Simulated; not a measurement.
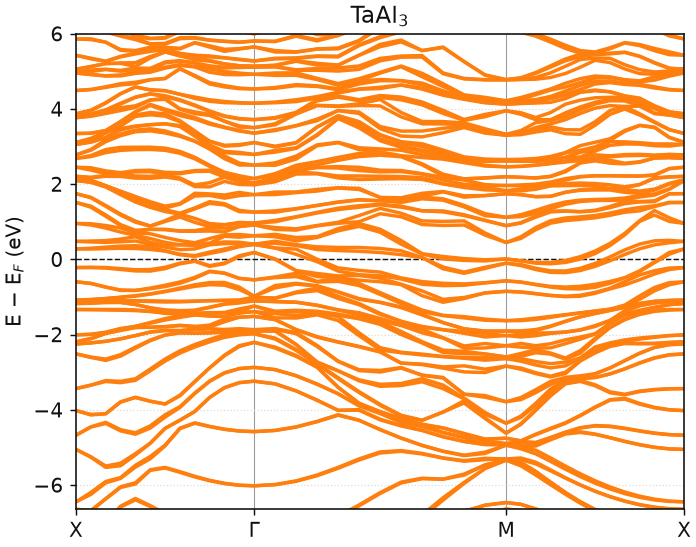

Band structure. Energies are counted from the Fermi level.

Calculation on a (001) slab cut from TaAl$_{3}$ (I4/mmm), ended by TaAl above and Al below, 12 atoms in the cell.

Method: DFT PBE, spin-orbit coupling, plane waves, PAW, 9×9×1 k mesh, 420 eV cutoff.

### Is there a gap at the Fermi level?

A metal: bands cross the Fermi level along this path.

### Which levels at Γ lie nearest to the Fermi level?

At Γ the nearest levels lie 0.54 eV below and 0.18 eV above the Fermi level.

The PBE single point with spin-orbit coupling behind this (12 atoms in its input) needed 14 min on 2 threads of Arm Neoverse V2, with a peak memory of 3.1 GiB. The host was shared, and the program was a development build.
